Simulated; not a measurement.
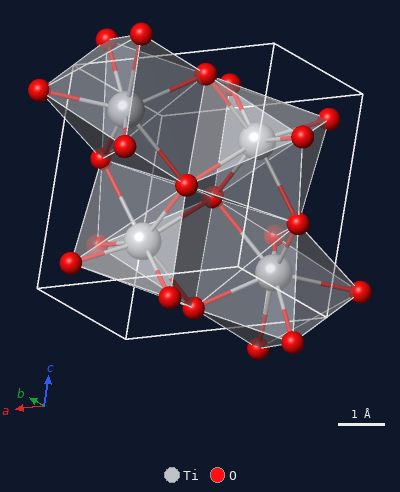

The structure (polyhedral view of the cell of the calculation, seen at an oblique angle; polyhedra are completed across the faces of the cell).

**Single-point calculation of TiO2**

System: TiO2 (12 atoms in the cell).
Method: DFT r2SCAN, scalar-relativistic, plane waves, PAW, no spin polarisation.

The structure derives from an entry of the Crystallography Open Database.

Input:
```yaml
crystal:
  lattice:
    - [4.8039068546, 0.0, -0.060140239]
    - [0.0, 4.8656007702, 0.0]
    - [-0.8027610509, 0.0, 4.9779499028]
  atoms:
    - { symbol: Ti, position: [0.2769913549, 0.0545673063, 0.21462795] }
    - { symbol: Ti, position: [0.7230086451, 0.5545673063, 0.28537205] }
    - { symbol: Ti, position: [0.7230086451, 0.9454326937, 0.78537205] }
    - { symbol: Ti, position: [0.2769913549, 0.4454326937, 0.71462795] }
    - { symbol: O, position: [0.0633068287, 0.3218102698, 0.3527356329] }
    - { symbol: O, position: [0.9366931713, 0.8218102698, 0.1472643671] }
    - { symbol: O, position: [0.9366931713, 0.6781897302, 0.6472643671] }
    - { symbol: O, position: [0.0633068287, 0.1781897302, 0.8527356329] }
    - { symbol: O, position: [0.4463660561, 0.7579098232, 0.4631763439] }
    - { symbol: O, position: [0.5536339439, 0.2579098232, 0.0368236561] }
    - { symbol: O, position: [0.5536339439, 0.2420901768, 0.5368236561] }
    - { symbol: O, position: [0.4463660561, 0.7420901768, 0.9631763439] }
basis:
  ecutwfc: 500
kpoints:
  mp_grid: { grid: [6, 6, 6] }
hamiltonian:
  xc: r2scan
scf:
  occupations: { method: gaussian, width: 0.02 }
output:
  forces: false
  stress: false
  eigenvalues: true
  eigenstates:
    kpoints:
      - [0.0, 0.0, 0.0]
      - [0.01529131, 0.0, -0.002555268]
      - [-0.01529131, 0.0, 0.002555268]
      - [0.0, 0.015487688, 0.0]
      - [0.0, -0.015487688, 0.0]
      - [-0.000191432, 0.0, 0.015845307]
      - [0.000191432, 0.0, -0.015845307]
      - [0.010812589, 0.010951449, -0.001806847]
      - [-0.010812589, -0.010951449, 0.001806847]
      - [0.010677226, 0.0, 0.009397477]
      - [-0.010677226, 0.0, -0.009397477]
      - [-0.000135363, 0.010951449, 0.011204324]
      - [0.000135363, -0.010951449, -0.011204324]
      - [0.008717919, 0.008941821, 0.007673008]
      - [-0.008717919, -0.008941821, -0.007673008]
      - [0.5, 0.0, 0.0]
      - [0.51529131, 0.0, -0.002555268]
      - [0.48470869, 0.0, 0.002555268]
      - [0.5, 0.015487688, 0.0]
      - [0.5, -0.015487688, 0.0]
      - [0.499808568, 0.0, 0.015845307]
      - [0.500191432, 0.0, -0.015845307]
      - [0.510812589, 0.010951449, -0.001806847]
      - [0.489187411, -0.010951449, 0.001806847]
      - [0.510677226, 0.0, 0.009397477]
      - [0.489322774, 0.0, -0.009397477]
      - [0.499864637, 0.010951449, 0.011204324]
      - [0.500135363, -0.010951449, -0.011204324]
      - [0.508717919, 0.008941821, 0.007673008]
      - [0.491282081, -0.008941821, -0.007673008]
    e_range: [-4.202042, 4.202042]
checkpoint:
  read: start.run
  write: ck
  compress: false
  write_wavefunctions: false
  write_every: 100000
```

Run as:
```bash
dft run input.yaml --threads 8 --pin off --max-ram 22528MiB --backend cpu --events-out ev --progress --plain --runs-dir out
```

Output:
```
Engine: dft, x86_64-unknown-linux-gnu
Pseudopotentials: kind: paw
Pseudopotential: Ti, paw, valence charge 12, recommended cutoff 500 eV (meta_gga), Ti.paw
Pseudopotential: O, paw, valence charge 6, recommended cutoff 500 eV (meta_gga), O.paw
Functional definition: r2SCAN
  parameter k0 = 0.174
  parameter k1 = 0.065
  parameter a1 = 4.9479
  exchange = r2scan_x(k0 = k0, k1 = k1, a1 = a1)
  correlation = r2scan_c
Crystal: 12 atoms, lattice volume = 116.119 Å³
Basis set: ecut = 500 eV, 2947 PW (Γ), exchange–correlation on 144×144×160 points (64 copies of the dense FFT grid, shifted against one another)
Bands: 60, of which v1, the nominal top of the filled ones, is band 48 counted from 1 (47 counted from 0)
Symmetry: 4 space group operations
Space group: P21/c (ITA 14), of the structure as read, at distance tolerance 4.9e-5 Å
k-points: 80 of 216
Non-local potential: Ti, projectors of the file, l = 0: 3, l = 1: 2, l = 2: 3, l = 3: 1
Non-local potential: O, projectors of the file, l = 0: 2, l = 1: 2, l = 2: 1
PAW form: soft (Blöchl's): semilocal exchange-correlation on the pseudo side does not see the compensation charge
PAW frozen core: Ti, regenerated for the run's functional (the file was generated under x = pbe(κ = 0.804, μ = 0.2195149727645171), c = pbe(β = 0.06672455060314922))
PAW frozen core: O, regenerated for the run's functional (the file was generated under x = pbe(κ = 0.804, μ = 0.2195149727645171), c = pbe(β = 0.06672455060314922))
PAW one-centre angular grid: Ti, 590 points (default); XC on 160 Gauss nodes
PAW one-centre angular grid: O, 302 points (default); XC on 160 Gauss nodes
Initial density: read from a saved state, or passed on in memory by an earlier SCF of this step, an earlier step, the calling program or the single point that the run made first
Stability of the state it starts from, as read at its close in the unpolarized treatment: not read negative (Ritz values of 1 − χ₀K, real part plus size of imaginary part, from 1.0 to 1.1, by its mixing steps under the symmetry group of the SCF that read it)
Initial wavefunctions: pseudopotential atomic-orbital guess
Functional: x = r2scan, c = r2scan; τ floored in thin density (d = 2e-4 eV/Å³)
iter 1 solved again at ethr=1.88e-8 eV; its pass at ethr=3.10e-3 eV (dr2=1.80e-5 eV) is discarded
SCF iter   1: F=—  HF=-14584.836752 eV  |F-HF|=—  |Δ(HF+E_count)|=         —  Δρ=7.90e-6  dr2=7.94e-8  dr2_τ=5.42e-9  ethr=1.88e-8  ⟨swp⟩=3.8  Hψ=30847  notcnv=0
preconditioner: auto → Resta (q_TF=auto, 2.643 Å⁻¹)  ε∞=7.8  [insulator: Δε(μ)=2.702 eV  Ē_g=10.559 eV  σ=0.020 eV  W_gap=1.00  n_scr=30 (ndim 8)  ℏωp=27.6 eV  f_vac=0.025  D(μ)=0.00/eV (n_scr^D=0)  ε∞_Penn≈7.8]
SCF iter   2: F=-14584.836752 eV  HF=-14584.836752 eV  |F-HF|=5.41e-9  |Δ(HF+E_count)|=   1.18e-8  Δρ=4.32e-6  dr2=1.83e-8  dr2_τ=4.31e-9  ethr=8.28e-11  ⟨swp⟩=5.7  Hψ=12290  notcnv=0
SCF 1 converged in 2 iterations: F = -14584.836752 eV  dr2 = 1.83e-8
  greatest PAW one-centre occupation: 0.999 electrons in one spin orbital (limit 2), on the Ti atom at site 3 (counted from 0), in its partial waves of l = 0
NSCF: frozen V_eff on 30 k-points
SCF converged after 2 iterations
Free energy (F): -14584.836752 eV
Harris-Foulkes:  -14584.836752 eV  (|F-HF|=5.41e-9)
Internal energy: -14584.836752 eV  (E = F + TS)
E sigma→0 (E₀):  -14584.836752 eV
Fermi energy:    11.326964 eV
--- Per-component energies (eV) ---
  E_band       = -757.305121
  E_kinetic    = 2508.230458
  E_local      = -5693.319453  (includes V_loc(G=0)·N_el)
  E_nonlocal   = 386.129981
  E_hartree    = 2168.703723
  E_xc         = -967.908921
  E_vxc        = -1388.740201  (∫ρ·V_xc dr)
  E_paw        = -5495.798867  (= ΣΔE_a)
  E_vpaw       = -997.702210  (= ΣTr[D̂ρ^β])
  E_aug_tail   = 0.008638  (compensation charges beyond the density's cutoff)
  E_vtau       = 90.676291  (kinetic-family band-sum trace: ∫τ·v_τ [+ j·A + Jᵃ·Aᵃ] dr)
  E_ewald      = -7489.612955
  E_core_change = -1.269356  (= ΣΔE_core)
  E_smearing   = -0.000000  (= −TS)
  E_closure    = -0.000000  (closes the sum)
  Σ components = -14584.836752   (vs F -14584.836752, Δ=0.00e0)
--- Band table (eV; the first three rows and the last of 80) ---
  k-point 0: bands = ["-48.9115", "-48.8751", "-48.8728", "-48.8717", "-24.2857", "-24.2662", "-24.2391", "-24.1644", "-24.0845", "-24.0538", "-24.0399", "-24.0193", "-24.0022", "-23.9938", "-23.9472", "-23.9176", "-9.6456", "-8.0148", "-7.9235", "-7.6503", "-7.6040", "-7.5908", "-7.5758", "-7.3495", "4.1346", "4.1520", "4.7970", "4.8750", "4.8993", "5.1128", "5.7396", "6.3093", "6.3560", "6.4761", "6.6687", "6.9138", "7.4668", "7.7986", "7.8620", "7.9385", "8.1681", "8.6651", "8.6687", "8.8828", "9.2582", "9.3744", "9.9168", "9.9759", "12.8023", "12.9105", "13.2733", "13.3969", "13.5624", "13.6280", "13.9103", "14.1632", "14.2865", "14.5783", "14.9899", "14.9975"]
  k-point 1: bands = ["-48.9090", "-48.8759", "-48.8748", "-48.8715", "-24.2734", "-24.2481", "-24.2366", "-24.1740", "-24.0860", "-24.0657", "-24.0436", "-24.0237", "-23.9947", "-23.9861", "-23.9493", "-23.9348", "-9.5485", "-8.1352", "-7.8933", "-7.6814", "-7.6259", "-7.5746", "-7.5658", "-7.3631", "4.1909", "4.2740", "4.9059", "4.9107", "5.0882", "5.1775", "5.6932", "6.2245", "6.2580", "6.4876", "6.7917", "6.9954", "7.4276", "7.5044", "7.9162", "8.0717", "8.0916", "8.4974", "8.6832", "8.7617", "9.1454", "9.2829", "9.7746", "9.8888", "12.8070", "12.9789", "13.2381", "13.3621", "13.6195", "13.6679", "13.9912", "14.1844", "14.3234", "14.4126", "14.9888", "15.0685"]
  k-point 2: bands = ["-48.9021", "-48.8830", "-48.8740", "-48.8721", "-24.2392", "-24.2287", "-24.2088", "-24.1837", "-24.1295", "-24.0707", "-24.0483", "-24.0145", "-23.9909", "-23.9877", "-23.9639", "-23.9548", "-9.2762", "-8.4646", "-7.8160", "-7.7089", "-7.6429", "-7.5951", "-7.5324", "-7.4177", "4.3706", "4.5906", "4.8795", "4.9966", "5.5380", "5.5388", "5.6747", "5.9428", "6.0145", "6.7026", "6.9691", "7.0313", "7.3332", "7.3802", "7.7038", "7.7321", "8.2349", "8.2824", "8.3646", "8.7564", "8.8739", "9.3227", "9.3767", "9.7230", "12.8696", "13.1209", "13.1650", "13.2690", "13.7158", "13.7416", "14.0763", "14.1580", "14.3470", "14.4438", "15.0028", "15.0871"]
  k-point 79: bands = ["-48.8876", "-48.8876", "-48.8779", "-48.8779", "-24.2615", "-24.2615", "-24.2564", "-24.2564", "-24.0711", "-24.0711", "-23.9855", "-23.9855", "-23.9829", "-23.9829", "-23.9557", "-23.9557", "-8.5275", "-8.5275", "-8.1181", "-8.1181", "-7.6352", "-7.6352", "-7.5353", "-7.5353", "5.2018", "5.2018", "5.2851", "5.2851", "5.5487", "5.5487", "5.9633", "5.9633", "6.6910", "6.6910", "6.8563", "6.8563", "7.2940", "7.2940", "7.3965", "7.3965", "7.9386", "7.9386", "8.5251", "8.5251", "8.7663", "8.7663", "9.0236", "9.0236", "12.9252", "12.9252", "13.2634", "13.2634", "13.6663", "13.6663", "13.7844", "13.7844", "14.1956", "14.1956", "14.4021", "14.4021"]
```

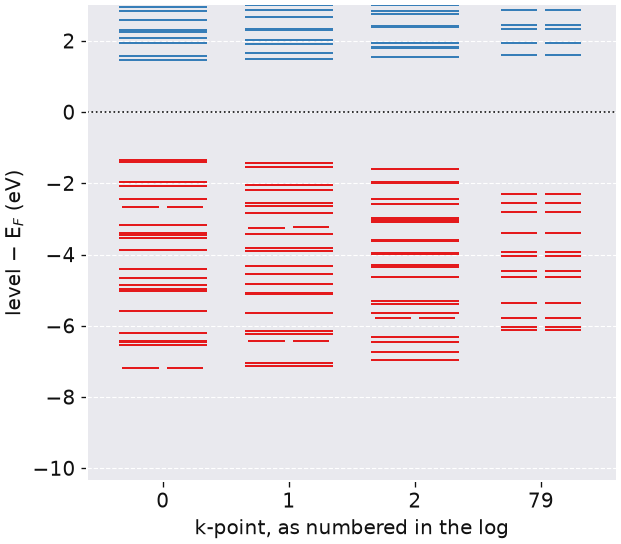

Kohn–Sham levels near the Fermi level (dotted) at the few k-points that the log prints; levels within 0.02 eV of each other stand side by side. Among these points the highest filled and lowest empty levels are 2.83 eV apart; the gap on the full mesh, 2.70 eV, has an edge at a point that isn't printed.

Results in brief:

```csv
quantity,value
outcome,converged
space group (tolerance 0.01 Å),P2₁/c (14)
electrons treated,96
free energy,−14584.8368 eV
Fermi energy,11.327 eV
gap on the k-point mesh,2.70 eV
hardware,"8 threads of an x86-64 CPU, shared host"
wall time,7.4 s (CPU time 44 s)
peak memory,1.3 GiB
```
